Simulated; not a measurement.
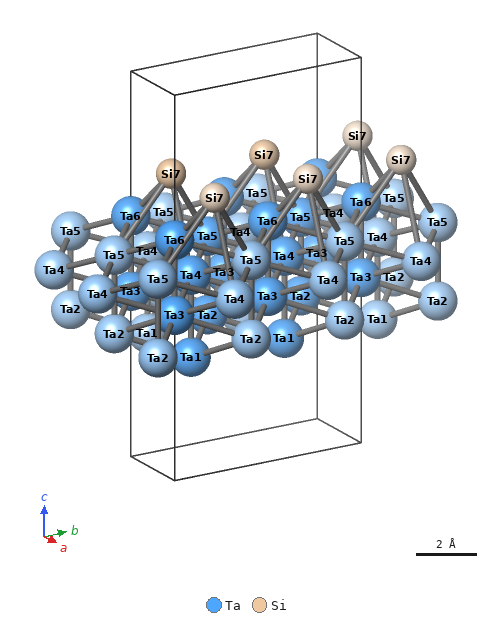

Figure 1. The starting structure (ball-and-stick view of the 1 × 2 repeat of the cell, with the vacuum cut short, seen slightly off an axis; neighbours outside the cell are drawn fainter; atoms are numbered from 1 in the order of the input). An atom can appear more than once, as a periodic image.

# Ta$_{6}$Si: geometry relaxation (part 1 of 2)

System: Ta$_{6}$Si (slab, 7 atoms in the cell).
Method: DFT PBE, scalar-relativistic, plane waves, PAW, PAW set soft_1, no spin polarisation.

The structure derives from an entry of the Crystallography Open Database. The input holds or restrains some coordinates. Forces given for the steps count only the free coordinates. Figures and captions count atoms from 1; the log counts them from 0 in places.

The program's output
```
Engine: dft, aarch64-unknown-linux-gnu
Pseudopotentials: kind: paw
Pseudopotential: Ta, paw, valence charge 13, recommended cutoff 420 eV (normal), [file]
Pseudopotential: Si, paw, valence charge 4, recommended cutoff 420 eV (normal), [file]
Functional definition: PBE
  parameter kappa = 0.804
  parameter beta = 0.06672455060314922
  exchange = pbe_x(kappa = kappa, mu = beta*pi^2/3)
  correlation = pbe_c(beta = beta)
Crystal: 7 atoms, lattice volume = 381.364 Å³
Basis set: ecut = 420 eV, 7417 PW (Γ), exchange–correlation on 64×64×270 points (8 copies of the dense FFT grid, shifted against one another)
Bands: 50, of which v1, the nominal top of the filled ones, is band 41 counted from 1 (40 counted from 0)
Symmetry: 2 space group operations
Space group: Cm (ITA 8), of the structure as read, at distance tolerance 7.3e-5 Å
k-points: 13 of 36 (time reversal used)
Non-local potential: Ta, projectors of the file, l = 0: 3, l = 1: 2, l = 2: 2, l = 3: 1
Non-local potential: Si, projectors of the file, l = 0: 2, l = 1: 2, l = 2: 1
PAW form: soft (Blöchl's): semilocal exchange-correlation on the pseudo side does not see the compensation charge
PAW one-centre angular grid: Ta, 590 points (default); XC on 64 Gauss nodes
PAW one-centre angular grid: Si, 110 points (default); XC on 64 Gauss nodes
Initial density: superposition of atomic densities (neutral atoms: chi_scale 0, normalization atom)
Initial wavefunctions: pseudopotential atomic-orbital guess
Functional: x = pbe(κ = 0.804, μ = 0.2195149727645171), c = pbe(β = 0.06672455060314922)
SCF iter   1: F=—  HF=-60233.960230 eV  |F-HF|=—  |Δ(HF+E_count)|=         —  Δρ=4.09e-2  dr2=6.25e1  ethr=3.10e-3  p=-0.000 e·Å  D=-2.86e-6 V/Å  ΔV_dip=0.00 eV  dr2_dipole=3.03e-1  V_vac-E_F(+/−)=6.99/6.99 eV  ⟨swp⟩=9.9  Hψ=3292  notcnv=0
efield: sawtooth ramp at fractional position 0.8339 (placed from the atoms, in the widest stretch of the axis that holds none; the zero of the levels goes with the place), width 0.0400; the density the first Hamiltonian is built on has a dipole p = -0.000 e·Å; the dipole correction subtracts the counter field D = -2.86e-6 V/Å, which shifts the + side's vacuum level by +0.00 eV against the − side's; the planar-averaged density in the ramp window peaks in size at 2.2e-6 e/Å³
preconditioner: auto → LDOS  [metal: Δε(μ)=0.017 eV  Ē_g=4.273 eV  σ=0.100 eV  W_gap=0.10  n_scr=66 (ndim 8)  ℏωp=11.1 eV  f_vac=0.527  D(μ)=6.83/eV (n_scr^D=40)  β→1.0]
SCF iter   2: F=—  HF=-60232.315795 eV  |F-HF|=—  |Δ(HF+E_count)|=    1.64e0  Δρ=4.45e-2  dr2=7.34e1  ethr=3.10e-3  p=-0.263 e·Å  D=-1.25e-1 V/Å  ΔV_dip=2.50 eV  dr2_dipole=4.55e0  V_vac-E_F(+/−)=3.74/1.25 eV  ⟨swp⟩=6.7  Hψ=2106  notcnv=0  defer=23
SCF iter   3: F=—  HF=-60227.942994 eV  |F-HF|=—  |Δ(HF+E_count)|=    4.37e0  Δρ=9.50e-3  dr2=1.41e0  ethr=3.10e-3  p=-0.065 e·Å  D=-3.08e-2 V/Å  ΔV_dip=0.62 eV  dr2_dipole=5.54e-1  V_vac-E_F(+/−)=4.99/4.38 eV  ⟨swp⟩=4.7  Hψ=1573  notcnv=0  defer=29
SCF iter   4: F=—  HF=-60227.878322 eV  |F-HF|=—  |Δ(HF+E_count)|=   6.47e-2  Δρ=4.82e-3  dr2=5.75e-1  ethr=1.72e-3  p=-0.095 e·Å  D=-4.53e-2 V/Å  ΔV_dip=0.91 eV  dr2_dipole=1.52e-1  V_vac-E_F(+/−)=4.99/4.09 eV  ⟨swp⟩=2.2  Hψ=770  notcnv=0  defer=32
SCF iter   5: F=—  HF=-60227.842856 eV  |F-HF|=—  |Δ(HF+E_count)|=   3.55e-2  Δρ=1.73e-3  dr2=2.31e-2  ethr=7.01e-4  p=-0.129 e·Å  D=-6.14e-2 V/Å  ΔV_dip=1.23 eV  dr2_dipole=5.43e-3  V_vac-E_F(+/−)=4.88/3.65 eV  ⟨swp⟩=2.4  Hψ=862  notcnv=0  defer=32
SCF iter   6: F=—  HF=-60227.839907 eV  |F-HF|=—  |Δ(HF+E_count)|=   2.95e-3  Δρ=5.35e-4  dr2=1.82e-3  ethr=2.82e-5  p=-0.141 e·Å  D=-6.70e-2 V/Å  ΔV_dip=1.34 eV  dr2_dipole=4.65e-8  V_vac-E_F(+/−)=4.86/3.52 eV  ⟨swp⟩=2.3  Hψ=866  notcnv=0  defer=31
SCF iter   7: F=—  HF=-60227.840347 eV  |F-HF|=—  |Δ(HF+E_count)|=   4.40e-4  Δρ=1.76e-4  dr2=2.30e-4  ethr=2.22e-6  p=-0.144 e·Å  D=-6.84e-2 V/Å  ΔV_dip=1.37 eV  dr2_dipole=1.16e-5  V_vac-E_F(+/−)=4.85/3.48 eV  ⟨swp⟩=2.5  Hψ=961  notcnv=0  defer=31
SCF iter   8: F=—  HF=-60227.840361 eV  |F-HF|=—  |Δ(HF+E_count)|=   1.47e-5  Δρ=5.97e-5  dr2=3.50e-5  ethr=2.81e-7  p=-0.145 e·Å  D=-6.86e-2 V/Å  ΔV_dip=1.37 eV  dr2_dipole=2.83e-6  V_vac-E_F(+/−)=4.84/3.47 eV  ⟨swp⟩=2.8  Hψ=1044  notcnv=0  defer=31
SCF iter   9: F=-60227.840365 eV  HF=-60227.840366 eV  |F-HF|=1.08e-6  |Δ(HF+E_count)|=   4.91e-6  Δρ=1.70e-5  dr2=2.75e-6  ethr=1.91e-8  p=-0.145 e·Å  D=-6.86e-2 V/Å  ΔV_dip=1.37 eV  dr2_dipole=9.82e-8  V_vac-E_F(+/−)=4.84/3.47 eV  ⟨swp⟩=29.1  Hψ=7399  notcnv=0
SCF 1 converged in 9 iterations: F = -60227.840365 eV  dr2 = 2.75e-6
  Residual-converged pass: ⟨swp⟩=1.1  Hψ=703  notcnv=0  max |occ|·‖R‖ = 7.0e-9 eV (tolerance 1.0e-8 eV)  dr2=2.75e-6  dr2_onsite=1.74e-8  max |Δocc| = 1.8e-10
  greatest PAW one-centre occupation: 0.999 electrons in one spin orbital (limit 2), on the Ta atom at site 3 (counted from 0), in its partial waves of l = 0
relax step   1: F+E_penalty+E_count = -60227.84036508 eV  Δ(F+E_penalty+E_count) = +0.000e0 eV  max|allowed force component| = 1.245e0 eV/Å  Δτ_max = 0.0000 Å  (9 SCF iters, dr2 threshold 1.56e-5 eV, accepted)
Initial density: handed on by an earlier stage of this run
Initial wavefunctions: those handed on with the density
iter 1 solved again at ethr=4.49e-4 eV; its pass at ethr=3.10e-3 eV (dr2=3.68e-1 eV) is discarded
SCF iter   1: F=—  HF=-60228.036974 eV  |F-HF|=—  |Δ(HF+E_count)|=         —  Δρ=4.01e-3  dr2=4.29e-1  ethr=4.49e-4  p=-0.145 e·Å  D=-6.86e-2 V/Å  ΔV_dip=1.37 eV  dr2_dipole=1.27e-1  V_vac-E_F(+/−)=4.87/3.49 eV  ⟨swp⟩=1.4  Hψ=2075  notcnv=0  defer=22
efield: sawtooth ramp at fractional position 0.8339 (handed on by an earlier solve), width 0.0400; the density the first Hamiltonian is built on has a dipole p = -0.145 e·Å; the dipole correction subtracts the counter field D = -6.86e-2 V/Å, which shifts the + side's vacuum level by +1.37 eV against the − side's; the planar-averaged density in the ramp window peaks in size at 3.4e-6 e/Å³
eigensolver tolerance schedule calibrated: the retry pair's looser diagonalisation under-reported the residual by θ = 0.14 (0.17/decade); ethr = c·dr2/N_el runs at the constant in force after the calibration composes with the one it found (an armed cap, an earlier calibration), c = 3.5e-2
preconditioner: auto → LDOS  [metal: Δε(μ)=0.017 eV  Ē_g=3.655 eV  σ=0.100 eV  W_gap=0.10  n_scr=66 (ndim 8)  ℏωp=11.1 eV  f_vac=0.544  D(μ)=11.98/eV (n_scr^D=80)  β→1.0]
SCF iter   2: F=—  HF=-60228.016811 eV  |F-HF|=—  |Δ(HF+E_count)|=   2.02e-2  Δρ=2.33e-3  dr2=3.95e-2  ethr=1.83e-4  p=-0.147 e·Å  D=-6.97e-2 V/Å  ΔV_dip=1.39 eV  dr2_dipole=2.81e-3  V_vac-E_F(+/−)=4.86/3.46 eV  ⟨swp⟩=3.2  Hψ=1081  notcnv=0  defer=22
SCF iter   3: F=—  HF=-60228.011758 eV  |F-HF|=—  |Δ(HF+E_count)|=   5.05e-3  Δρ=7.25e-4  dr2=1.11e-2  ethr=1.69e-5  p=-0.148 e·Å  D=-7.05e-2 V/Å  ΔV_dip=1.41 eV  dr2_dipole=2.32e-3  V_vac-E_F(+/−)=4.88/3.47 eV  ⟨swp⟩=3.0  Hψ=1345  notcnv=0  defer=22
SCF iter   4: F=—  HF=-60228.010914 eV  |F-HF|=—  |Δ(HF+E_count)|=   8.44e-4  Δρ=2.54e-4  dr2=1.75e-3  ethr=4.74e-6  p=-0.148 e·Å  D=-7.01e-2 V/Å  ΔV_dip=1.40 eV  dr2_dipole=3.18e-4  V_vac-E_F(+/−)=4.87/3.47 eV  ⟨swp⟩=2.0  Hψ=881  notcnv=0  defer=22
SCF iter   5: F=-60228.010794 eV  HF=-60228.010849 eV  |F-HF|=5.54e-5  |Δ(HF+E_count)|=   6.46e-5  Δρ=7.55e-5  dr2=7.31e-5  ethr=4.14e-8  p=-0.147 e·Å  D=-6.97e-2 V/Å  ΔV_dip=1.39 eV  dr2_dipole=7.45e-6  V_vac-E_F(+/−)=4.86/3.47 eV  ⟨swp⟩=25.2  Hψ=7236  notcnv=0
SCF 2 converged in 5 iterations: F = -60228.010794 eV  dr2 = 7.31e-5
relax step   2: F+E_penalty+E_count = -60228.01079402 eV  Δ(F+E_penalty+E_count) = -1.704e-1 eV  max|allowed force component| = 4.578e-1 eV/Å  Δτ_max = 0.1950 Å  (5 SCF iters, dr2 threshold 9.69e-5 eV, accepted)
SCF iter   1: F=—  HF=-60228.037327 eV  |F-HF|=—  |Δ(HF+E_count)|=         —  Δρ=2.00e-3  dr2=9.22e-2  ethr=1.24e-3  p=-0.147 e·Å  D=-6.97e-2 V/Å  ΔV_dip=1.39 eV  dr2_dipole=1.98e-2  V_vac-E_F(+/−)=4.87/3.48 eV  ⟨swp⟩=3.6  Hψ=1182  notcnv=0  defer=24
efield: sawtooth ramp at fractional position 0.8339 (handed on by an earlier solve), width 0.0400; the density the first Hamiltonian is built on has a dipole p = -0.147 e·Å; the dipole correction subtracts the counter field D = -6.97e-2 V/Å, which shifts the + side's vacuum level by +1.39 eV against the − side's; the planar-averaged density in the ramp window peaks in size at 3.4e-6 e/Å³
preconditioner: auto → LDOS  [metal: Δε(μ)=0.004 eV  Ē_g=3.677 eV  σ=0.100 eV  W_gap=0.03  n_scr=66 (ndim 8)  ℏωp=11.1 eV  f_vac=0.548  D(μ)=11.82/eV (n_scr^D=80)  β→1.0]
SCF iter   2: F=—  HF=-60228.032420 eV  |F-HF|=—  |Δ(HF+E_count)|=   4.91e-3  Δρ=1.23e-3  dr2=1.07e-2  ethr=1.12e-4  p=-0.146 e·Å  D=-6.91e-2 V/Å  ΔV_dip=1.38 eV  dr2_dipole=8.28e-4  V_vac-E_F(+/−)=4.84/3.46 eV  ⟨swp⟩=2.0  Hψ=968  notcnv=0  defer=24
SCF iter   3: F=—  HF=-60228.031339 eV  |F-HF|=—  |Δ(HF+E_count)|=   1.08e-3  Δρ=3.94e-4  dr2=3.02e-3  ethr=1.31e-5  p=-0.147 e·Å  D=-6.96e-2 V/Å  ΔV_dip=1.39 eV  dr2_dipole=4.06e-4  V_vac-E_F(+/−)=4.85/3.46 eV  ⟨swp⟩=3.4  Hψ=1192  notcnv=0  defer=24
SCF iter   4: F=—  HF=-60228.031104 eV  |F-HF|=—  |Δ(HF+E_count)|=   2.35e-4  Δρ=1.33e-4  dr2=3.81e-4  ethr=3.68e-6  p=-0.146 e·Å  D=-6.92e-2 V/Å  ΔV_dip=1.38 eV  dr2_dipole=3.30e-5  V_vac-E_F(+/−)=4.85/3.46 eV  ⟨swp⟩=1.6  Hψ=748  notcnv=0  defer=24
SCF iter   5: F=-60228.031091 eV  HF=-60228.031094 eV  |F-HF|=3.04e-6  |Δ(HF+E_count)|=   9.48e-6  Δρ=3.75e-5  dr2=1.10e-5  ethr=1.60e-8  p=-0.145 e·Å  D=-6.89e-2 V/Å  ΔV_dip=1.38 eV  dr2_dipole=4.80e-8  V_vac-E_F(+/−)=4.84/3.46 eV  ⟨swp⟩=24.7  Hψ=7044  notcnv=0
SCF 3 converged in 5 iterations: F = -60228.031091 eV  dr2 = 1.10e-5
  greatest PAW one-centre occupation: 0.999 electrons in one spin orbital (limit 2), on the Ta atom at site 2 (counted from 0), in its partial waves of l = 0
relax step   3: F+E_penalty+E_count = -60228.03109135 eV  Δ(F+E_penalty+E_count) = -2.030e-2 eV  max|allowed force component| = 4.142e-2 eV/Å  Δτ_max = 0.0948 Å  (5 SCF iters, dr2 threshold 1.31e-5 eV, accepted)
SCF iter   1: F=—  HF=-60228.031014 eV  |F-HF|=—  |Δ(HF+E_count)|=         —  Δρ=1.63e-4  dr2=5.40e-4  ethr=6.80e-6  p=-0.145 e·Å  D=-6.89e-2 V/Å  ΔV_dip=1.38 eV  dr2_dipole=1.25e-4  V_vac-E_F(+/−)=4.84/3.46 eV  ⟨swp⟩=2.0  Hψ=1003  notcnv=0
efield: sawtooth ramp at fractional position 0.8339 (handed on by an earlier solve), width 0.0400; the density the first Hamiltonian is built on has a dipole p = -0.145 e·Å; the dipole correction subtracts the counter field D = -6.89e-2 V/Å, which shifts the + side's vacuum level by +1.38 eV against the − side's; the planar-averaged density in the ramp window peaks in size at 3.2e-6 e/Å³
preconditioner: auto → LDOS  [metal: Δε(μ)=0.005 eV  Ē_g=3.666 eV  σ=0.100 eV  W_gap=0.03  n_scr=66 (ndim 8)  ℏωp=11.1 eV  f_vac=0.548  D(μ)=11.94/eV (n_scr^D=80)  β→1.0]
SCF iter   2: F=—  HF=-60228.030991 eV  |F-HF|=—  |Δ(HF+E_count)|=   2.33e-5  Δρ=1.05e-4  dr2=1.14e-4  ethr=6.59e-7  p=-0.145 e·Å  D=-6.89e-2 V/Å  ΔV_dip=1.38 eV  dr2_dipole=1.02e-5  V_vac-E_F(+/−)=4.84/3.46 eV  ⟨swp⟩=2.0  Hψ=974  notcnv=0
SCF iter   3: F=—  HF=-60228.030984 eV  |F-HF|=—  |Δ(HF+E_count)|=   7.47e-6  Δρ=2.43e-5  dr2=8.35e-6  ethr=1.39e-7  p=-0.145 e·Å  D=-6.88e-2 V/Å  ΔV_dip=1.37 eV  dr2_dipole=8.19e-7  V_vac-E_F(+/−)=4.84/3.46 eV  ⟨swp⟩=2.6  Hψ=861  notcnv=0
SCF iter   4: F=—  HF=-60228.031252 eV  |F-HF|=—  |Δ(HF+E_count)|=   2.69e-4  Δρ=6.54e-6  dr2=3.19e-7  ethr=1.02e-8  p=-0.145 e·Å  D=-6.88e-2 V/Å  ΔV_dip=1.37 eV  dr2_dipole=3.21e-9  V_vac-E_F(+/−)=4.84/3.46 eV  ⟨swp⟩=3.2  Hψ=999  notcnv=0
SCF iter   5: F=-60228.031252 eV  HF=-60228.031252 eV  |F-HF|=3.36e-8  |Δ(HF+E_count)|=   1.31e-7  Δρ=2.72e-6  dr2=4.94e-8  ethr=1.22e-10  p=-0.145 e·Å  D=-6.88e-2 V/Å  ΔV_dip=1.37 eV  dr2_dipole=3.99e-9  V_vac-E_F(+/−)=4.84/3.46 eV  ⟨swp⟩=18.1  Hψ=5516  notcnv=0
SCF 4 converged in 5 iterations: F = -60228.031252 eV  dr2 = 4.94e-8
relax step   4: F+E_penalty+E_count = -60228.03125244 eV  Δ(F+E_penalty+E_count) = -1.611e-4 eV  max|allowed force component| = 2.535e-4 eV/Å  Δτ_max = 0.0074 Å  (5 SCF iters, accepted)
```

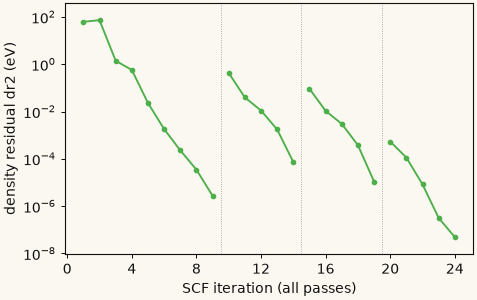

Figure 2. Convergence of the self-consistent field: density residual dr2 against the SCF iteration. The dotted lines part the SCF passes of the relaxation: geometry steps, rejected trials and re-solves on a re-selected basis. The passes take 9, 5, 5 and 5 iterations.

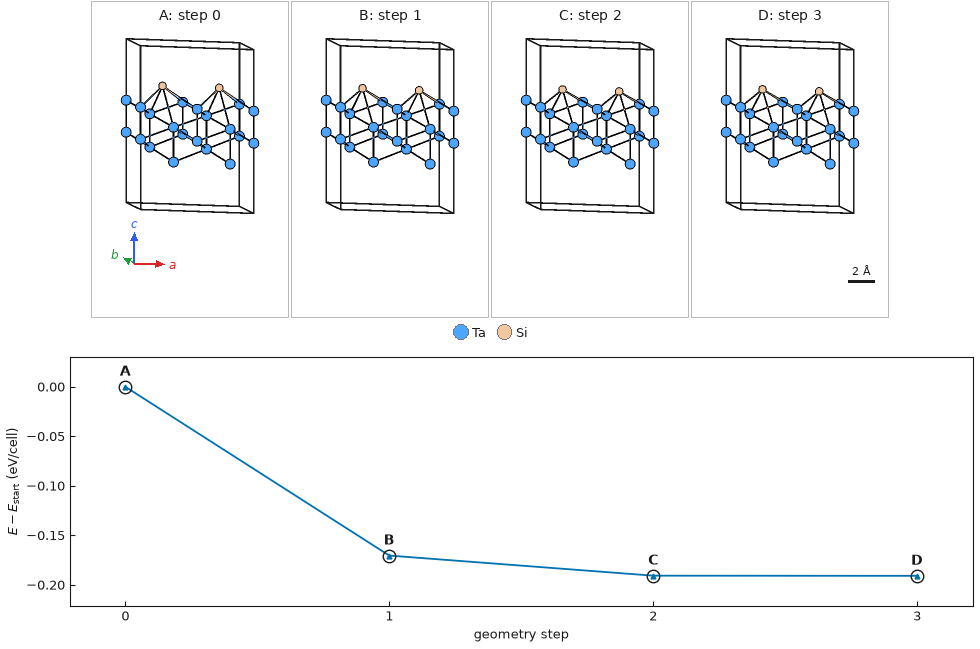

Figure 3. Frames of the restrained relaxation (ball-and-stick view of the 2 × 1 repeat of the cell, with the vacuum cut short, seen slightly off an axis) above the curves, on which the letters mark them (the first geometry is step 0 here and step 1 in the log).

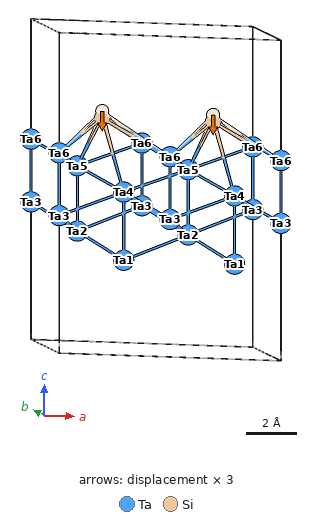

Figure 4. Start (faint) and end (solid) with the displacements as orange arrows, magnified 3 times (ball-and-stick view of the 2 × 1 repeat of the cell, with the vacuum cut short, seen slightly off an axis). Si7 moves most: 0.28 Å. Ta stays in place. The cell stays as it was. Distances before and after: Ta4–Si7 3.468 → 3.196 Å, Ta5–Si7 3.468 → 3.269 Å, Ta6–Si7 2.453 → 2.272 Å. Among the angles that change: Ta6–Si7–Ta6 98.5° → 105.8°, Ta5–Si7–Ta6 100.7° → 107.4°, Ta5–Si7–Ta5 85.2° → 91.8°. The energy falls by 0.191 eV per cell of the calculation in 3 geometry steps. The largest force component goes from 1.2 to 0.00025 eV/Å. (Atoms are counted from 1 in the order of the input.)

Run time: the PBE relaxation behind this (7 atoms in its input) took 3.4 min of wall time on one thread of Arm Neoverse N1, with a peak memory of 0.57 GiB. The command was `dft run input.yaml --threads 1 --pin off --max-ram 3072MiB --backend cpu --events-out ev --progress --plain --runs-dir out`. The host was shared, so the time is rough. The program was a development build.
